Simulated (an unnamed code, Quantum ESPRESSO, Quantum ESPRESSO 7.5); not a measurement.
# The work function of Na(100), 7 layers, level by level

Aim: the work function of each face of Na(100), 7 layers, and how it moves with functional, pseudopotentials and boundary condition.

Program: Quantum ESPRESSO 7.5. Level of theory: plane-wave DFT, PBE, GBRV ultrasoft pseudopotentials (cross-check by the unnamed code with PAW datasets). Results are calculated unless marked as measured.

Experimental background.

“Anisotropic work function of elemental crystals” (2019, arxiv:1902.07811) quotes from earlier work for Na (polycrystalline sample, no single face): work function, loosely compared (polycrystalline sample, no single face) 2.75 eV.

### Step 1. Starting point

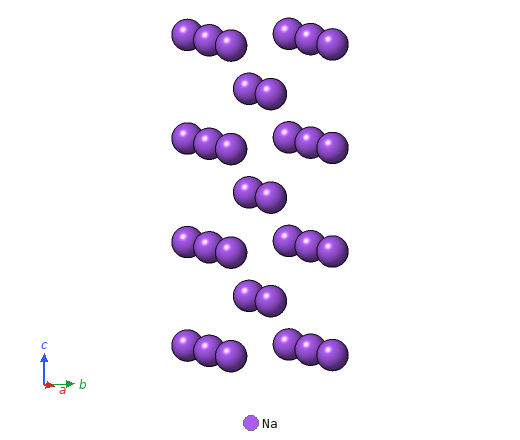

The cell as given, from the side, with the c axis up (sodium purple). 2×1×1 cells are drawn. Some periodic images of atoms are drawn too.

The cell holds 7 atoms: 7 Na. Its edges and angles: a = 4.230 Å, b = 4.230 Å, c = 28.690 Å, α = 90.0°, β = 90.0°, γ = 90.0°. It derives from Na. Vacuum lies along c.

### Step 2. Relaxing the ions

The free layers are relaxed; atoms flagged 0 0 0 stay at their bulk places.

relax.in reads:

```
&control
  prefix = 'relax'
  outdir = './out'
  pseudo_dir = './pseudo'
  nstep = 40
  forc_conv_thr = 0.001
  calculation = 'relax'
/
&system
  ibrav = 0
  nat = 7
  ntyp = 1
  ecutwfc = 40
  ecutrho = 200
  occupations = 'smearing'
  smearing = 'mv'
  degauss = 0.02
/
&electrons
  conv_thr = 1e-07
  mixing_beta = 0.4
  electron_maxstep = 120
  mixing_mode = 'local-TF'
/
&ions
/
ATOMIC_SPECIES
  Na  22.9898  na_pbe_v1.5.uspp.F.UPF
CELL_PARAMETERS angstrom
  4.23000000000000 0.00000000000000 0.00000000000000
  0.00000000000000 4.23000000000000 0.00000000000000
  0.00000000000000 0.00000000000000 28.69000000000000
ATOMIC_POSITIONS crystal
  Na  0.000000000000 0.000000000000 0.278842802370
  Na  0.500000000000 0.500000000000 0.352561868247
  Na  0.000000000000 0.000000000000 0.426280934123 0 0 0
  Na  0.500000000000 0.500000000000 0.500000000000 0 0 0
  Na  0.000000000000 0.000000000000 0.573719065877 0 0 0
  Na  0.500000000000 0.500000000000 0.647438131753
  Na  0.000000000000 0.000000000000 0.721157197630
K_POINTS automatic
  6 6 1 0 0 0
```

Run with:

```
OMP_NUM_THREADS=1 mpirun -n 4 pw.x -nk 2 -in relax.in > relax.out
```

The program printed:

```text
Program PWSCF v.7.5 starts
[citation notice left out]

     Parallel version (MPI & OpenMP), running on       4 processor cores
     Number of MPI processes:                 4
     Threads/MPI process:                     1

     MPI processes distributed on     1 nodes
[...]
Current dimensions of program PWSCF are:
     Max number of different atomic species (ntypx) = 10
     Max number of k-points (npk) =  40000
     Max angular momentum in pseudopotentials (lmaxx) =  4
     Message from routine setup:
     using ibrav=0 with symmetry is DISCOURAGED, use correct ibrav instead

     K-points division:     npool     =       2
     R & G space division:  proc/nbgrp/npool/nimage =       2
     Subspace diagonalization in iterative solution of the eigenvalue problem:
     a serial algorithm will be used

     Parallelization info
     --------------------
     sticks:   dense  smooth     PW     G-vecs:    dense   smooth      PW
     Min         502     402    120                82604    59126    9546
     Max         503     403    121                82629    59137    9565
     Sum        1005     805    241               165233   118263   19111

     Using Slab Decomposition

     bravais-lattice index     =            0
     lattice parameter (alat)  =       7.9935  a.u.
     unit-cell volume          =    3464.2393 (a.u.)^3
     number of atoms/cell      =            7
     number of atomic types    =            1
     number of electrons       =        63.00
     number of Kohn-Sham states=           38
     kinetic-energy cutoff     =      40.0000  Ry
     charge density cutoff     =     200.0000  Ry
     scf convergence threshold =      1.0E-07
     mixing beta               =       0.4000
     number of iterations used =            8  local-TF  mixing
     energy convergence thresh.=      1.0E-04
     force convergence thresh. =      1.0E-03
     Exchange-correlation=  SLA  PW   PBX  PBC
                           (   1   4   3   4   0   0   0)
     nstep                     =           40

     celldm(1)=   7.993542  celldm(2)=   0.000000  celldm(3)=   0.000000
     celldm(4)=   0.000000  celldm(5)=   0.000000  celldm(6)=   0.000000

     crystal axes: (cart. coord. in units of alat)
               a(1) = (   1.000000   0.000000   0.000000 )
               a(2) = (   0.000000   1.000000   0.000000 )
               a(3) = (   0.000000   0.000000   6.782506 )

     reciprocal axes: (cart. coord. in units 2 pi/alat)
               b(1) = (  1.000000  0.000000  0.000000 )
               b(2) = (  0.000000  1.000000  0.000000 )
               b(3) = (  0.000000  0.000000  0.147438 )

     PseudoPot. # 1 for Na read from file:
     ./pseudo/na_pbe_v1.5.uspp.F.UPF
     Pseudo is Ultrasoft, Zval =  9.0
     Generated by new atomic code, or converted to UPF format
     Using radial grid of  819 points,  5 beta functions with:
                l(1) =   0
                l(2) =   0
                l(3) =   1
                l(4) =   1
                l(5) =   2
     Q(r) pseudized with  8 coefficients,  rinner =    1.250   1.250   1.250
                                                       1.250   1.250

     atomic species   valence    mass     pseudopotential
     Na                9.00    22.98980     Na( 1.00)

     16 Sym. Ops., with inversion, found

   Cartesian axes

     site n.     atom                  positions (alat units)
         1        Na     tau(   1) = (   0.0000000   0.0000000   1.8912530  )
         2        Na     tau(   2) = (   0.5000000   0.5000000   2.3912530  )
         3        Na     tau(   3) = (   0.0000000   0.0000000   2.8912530  )
         4        Na     tau(   4) = (   0.5000000   0.5000000   3.3912530  )
         5        Na     tau(   5) = (   0.0000000   0.0000000   3.8912530  )
         6        Na     tau(   6) = (   0.5000000   0.5000000   4.3912530  )
         7        Na     tau(   7) = (   0.0000000   0.0000000   4.8912530  )

     number of k points=    10  Marzari-Vanderbilt smearing, width (Ry)=  0.0200
                       cart. coord. in units 2pi/alat
        k(    1) = (   0.0000000   0.0000000   0.0000000), wk =   0.0555556
        k(    2) = (   0.0000000   0.1666667   0.0000000), wk =   0.2222222
        k(    3) = (   0.0000000   0.3333333   0.0000000), wk =   0.2222222
        k(    4) = (   0.0000000  -0.5000000   0.0000000), wk =   0.1111111
        k(    5) = (   0.1666667   0.1666667   0.0000000), wk =   0.2222222
        k(    6) = (   0.1666667   0.3333333   0.0000000), wk =   0.4444444
        k(    7) = (   0.1666667  -0.5000000   0.0000000), wk =   0.2222222
        k(    8) = (   0.3333333   0.3333333   0.0000000), wk =   0.2222222
        k(    9) = (   0.3333333  -0.5000000   0.0000000), wk =   0.2222222
        k(   10) = (  -0.5000000  -0.5000000   0.0000000), wk =   0.0555556

     Dense  grid:   165233 G-vectors     FFT dimensions: (  36,  36, 250)

     Smooth grid:   118263 G-vectors     FFT dimensions: (  36,  36, 225)

     Estimated max dynamical RAM per process >     161.57 MB

     Estimated total dynamical RAM >     605.95 MB

     Initial potential from superposition of free atoms

     starting charge      62.9560, renormalised to      63.0000

     negative rho (up, down):  8.581E-04 0.000E+00
     Starting wfcs are   35 randomized atomic wfcs +    3 random wfcs

     total cpu time spent up to now is        1.0 secs

     per-process dynamical memory:    81.9 Mb

     Self-consistent Calculation

     iteration #  1     ecut=    40.00 Ry     beta= 0.40
     Davidson diagonalization with overlap
     ethr =  1.00E-02,  avg # of iterations =  6.3

     Threshold (ethr) on eigenvalues was too large:
     Diagonalizing with lowered threshold

     Davidson diagonalization with overlap
     ethr =  3.56E-04,  avg # of iterations =  3.6

     negative rho (up, down):  1.123E-05 0.000E+00

     total cpu time spent up to now is        6.0 secs

     total energy              =    -667.39460265 Ry
     estimated scf accuracy    <       0.22533094 Ry

     iteration #  2     ecut=    40.00 Ry     beta= 0.40
[...]
total energy              =    -667.37272029 Ry
     estimated scf accuracy    <       0.14010914 Ry

     iteration #  3     ecut=    40.00 Ry     beta= 0.40
[...]
total energy              =    -667.38197008 Ry
     estimated scf accuracy    <       0.00800325 Ry

     iteration #  4     ecut=    40.00 Ry     beta= 0.40
[...]
total energy              =    -667.38297154 Ry
     estimated scf accuracy    <       0.01527252 Ry

     iteration #  5     ecut=    40.00 Ry     beta= 0.40
[...]
total energy              =    -667.38244332 Ry
     estimated scf accuracy    <       0.01273123 Ry

     iteration #  6     ecut=    40.00 Ry     beta= 0.40
[...]
total energy              =    -667.38172268 Ry
     estimated scf accuracy    <       0.00740789 Ry

     iteration #  7     ecut=    40.00 Ry     beta= 0.40
[...]
total energy              =    -667.38115344 Ry
     estimated scf accuracy    <       0.00387818 Ry

     iteration #  8     ecut=    40.00 Ry     beta= 0.40
[...]
negative rho (up, down):  3.038E-05 0.000E+00

[...]
total energy              =    -667.38145075 Ry
     estimated scf accuracy    <       0.00030072 Ry

     iteration #  9     ecut=    40.00 Ry     beta= 0.40
[...]
negative rho (up, down):  9.407E-05 0.000E+00

[...]
total energy              =    -667.38155580 Ry
     estimated scf accuracy    <       0.00007613 Ry

     iteration # 10     ecut=    40.00 Ry     beta= 0.40
[...]
negative rho (up, down):  2.343E-05 0.000E+00

[...]
total energy              =    -667.38158100 Ry
     estimated scf accuracy    <       0.00002143 Ry

     iteration # 11     ecut=    40.00 Ry     beta= 0.40
[...]
negative rho (up, down):  2.973E-05 0.000E+00

[...]
total energy              =    -667.38158125 Ry
     estimated scf accuracy    <       0.00000892 Ry

     iteration # 12     ecut=    40.00 Ry     beta= 0.40
[...]
negative rho (up, down):  1.944E-05 0.000E+00

[...]
total energy              =    -667.38158186 Ry
     estimated scf accuracy    <       0.00000036 Ry

     iteration # 13     ecut=    40.00 Ry     beta= 0.40
[...]
negative rho (up, down):  6.020E-07 0.000E+00

[...]
End of self-consistent calculation

          k = 0.0000 0.0000 0.0000 ( 14689 PWs)   bands (ev):

   -53.8522 -53.8522 -53.5063 -53.4566 -53.4566 -53.4532 -53.4532 -25.7792
   -25.7792 -25.7635 -25.7635 -25.7635 -25.7635 -25.4284 -25.4284 -25.4257
   -25.3849 -25.3833 -25.3796 -25.3796 -25.3792 -25.3792 -25.3728 -25.3705
   -25.3670 -25.3670 -25.3663 -25.3663  -3.5511  -3.1475  -2.5178  -1.6590
    -0.6940   0.2792   1.1862   2.0241   2.1573   3.4120

          k = 0.0000 0.1667 0.0000 ( 14768 PWs)   bands (ev):

   -53.8522 -53.8522 -53.5063 -53.4565 -53.4565 -53.4532 -53.4532 -25.7792
   -25.7792 -25.7647 -25.7647 -25.7634 -25.7634 -25.4300 -25.4280 -25.4259
   -25.3847 -25.3838 -25.3816 -25.3811 -25.3788 -25.3785 -25.3714 -25.3700
   -25.3677 -25.3673 -25.3673 -25.3672  -3.3109  -2.9088  -2.2813  -1.4254
    -0.4642   0.5024   1.4007   2.1317   2.2056   2.4218

          k = 0.0000 0.3333 0.0000 ( 14768 PWs)   bands (ev):

   -53.8522 -53.8522 -53.5062 -53.4563 -53.4563 -53.4533 -53.4533 -25.7790
   -25.7790 -25.7670 -25.7670 -25.7632 -25.7632 -25.4330 -25.4272 -25.4264
   -25.3859 -25.3854 -25.3841 -25.3831 -25.3767 -25.3766 -25.3704 -25.3697
   -25.3694 -25.3694 -25.3684 -25.3676  -2.5968  -2.1988  -1.5779  -0.7307
     0.1638   0.2192   0.5411   1.1779   1.2005   2.0439

          k = 0.0000-0.5000 0.0000 ( 14752 PWs)   bands (ev):

   -53.8521 -53.8521 -53.5062 -53.4563 -53.4563 -53.4533 -53.4533 -25.7789
   -25.7789 -25.7682 -25.7682 -25.7630 -25.7630 -25.4345 -25.4267 -25.4267
   -25.3867 -25.3866 -25.3854 -25.3834 -25.3750 -25.3750 -25.3711 -25.3709
   -25.3700 -25.3699 -25.3688 -25.3676  -1.4379  -1.4156  -1.0703  -0.9997
    -0.4843  -0.3593   0.3178   0.5257   1.2333   1.5359

          k = 0.1667 0.1667 0.0000 ( 14753 PWs)   bands (ev):

   -53.8522 -53.8522 -53.5063 -53.4564 -53.4564 -53.4533 -53.4532 -25.7791
   -25.7791 -25.7646 -25.7645 -25.7645 -25.7645 -25.4298 -25.4295 -25.4258
   -25.3846 -25.3841 -25.3813 -25.3808 -25.3807 -25.3797 -25.3711 -25.3696
   -25.3686 -25.3684 -25.3675 -25.3668  -3.0718  -2.6711  -2.0458  -1.1926
    -0.2354   0.7248   1.6170   2.1445   2.4244   2.5071

          k = 0.1667 0.3333 0.0000 ( 14803 PWs)   bands (ev):

   -53.8521 -53.8521 -53.5062 -53.4563 -53.4563 -53.4533 -53.4533 -25.7789
   -25.7789 -25.7669 -25.7669 -25.7643 -25.7643 -25.4328 -25.4289 -25.4259
   -25.3856 -25.3852 -25.3838 -25.3832 -25.3783 -25.3783 -25.3722 -25.3715
   -25.3688 -25.3684 -25.3678 -25.3677  -2.3607  -1.9641  -1.3452  -0.5009
     0.3846   0.4433   0.7583   1.3940   1.4188   2.2545

[...]
the Fermi energy is    -0.4533 ev

!    total energy              =    -667.38158223 Ry
     estimated scf accuracy    <       0.00000010 Ry
     smearing contrib. (-TS)   =      -0.00250834 Ry
     internal energy E=F+TS    =    -667.37907388 Ry

     The total energy is F=E-TS. E is the sum of the following terms:
     one-electron contribution =   -2306.67067549 Ry
     hartree contribution      =    1151.01381047 Ry
     xc contribution           =    -100.09236705 Ry
     ewald contribution        =     588.37015819 Ry

     convergence has been achieved in  13 iterations

     Forces acting on atoms (cartesian axes, Ry/au):

     atom    1 type  1   force =     0.00000000    0.00000000    0.00066833
     atom    2 type  1   force =     0.00000000    0.00000000    0.00063950
     atom    3 type  1   force =     0.00000000    0.00000000   -0.00104555
     atom    4 type  1   force =     0.00000000    0.00000000    0.00000000
     atom    5 type  1   force =     0.00000000    0.00000000    0.00104555
     atom    6 type  1   force =     0.00000000    0.00000000   -0.00063950
     atom    7 type  1   force =     0.00000000    0.00000000   -0.00066833

     Total force =     0.001308     Total SCF correction =     0.000369
     SCF correction compared to forces is large: reduce conv_thr to get better values

     BFGS Geometry Optimization
     Energy error            =      1.7E-06 Ry
     Gradient error          =      6.7E-04 Ry/Bohr

     bfgs converged in   1 scf cycles and   0 bfgs steps
     (criteria: energy <  1.0E-04 Ry, force <  1.0E-03 Ry/Bohr)

     End of BFGS Geometry Optimization

     Final energy             =    -667.3815822251 Ry
Begin final coordinates

ATOMIC_POSITIONS (crystal)
Na               0.0000000000        0.0000000000        0.2788428024
Na               0.5000000000        0.5000000000        0.3525618682
Na               0.0000000000        0.0000000000        0.4262809341    0   0   0
Na               0.5000000000        0.5000000000        0.5000000000    0   0   0
Na               0.0000000000        0.0000000000        0.5737190659    0   0   0
Na               0.5000000000        0.5000000000        0.6474381318
Na               0.0000000000        0.0000000000        0.7211571976
End final coordinates

[...]
=------------------------------------------------------------------------------=
   JOB DONE.
=------------------------------------------------------------------------------=
```

It took 37 s on 4 MPI ranks of Arm Neoverse V2, shared host; peak memory 0.76 GiB; 2.4 min of CPU time.

The forces lay under the threshold from the start, so no ionic step was taken.

 On the free atoms the largest force ends at 0.017 eV/Å.

Numbers from this step:

| Quantity | Value |
| --- | --- |
| free energy | -9080.1890 eV |
| Fermi energy | -0.4533 eV |

The program's own clock; routines nest. Time by routine:

```tsv
routine	wall time (s)	calls
PWSCF	36.14	1
electrons	34.8	1
c_bands	24.84	14
cegterg	23.34	70
h_psi	17.47	388
fftw	16.21	15010
vloc_psi	14.4	388
sum_band	4.97	14
mix_rho	3.31	14
calbec	2.29	478
ffts	1.95	1260
h_psi:calbec	1.51	388
add_vuspsi	1.49	388
s_psi	1.47	388
```

(Part 1 of 6 ends here.)

[Logs are printed without paths, hosts, clocks, repeated set-up lines and the standing remarks that a program may print on its own settings, such as how far it seeks lower states.]

[Hosts, paths, dates, database ids (printed as entryN), source tags and the programs' standing remarks are cut or masked in the printed files.]

[Maps of the electrostatic potential energy from the unnamed code leave out the sawtooth potential of an applied field or a dipole correction, so their vacuum need not be flat; planar profiles and work functions include it.]
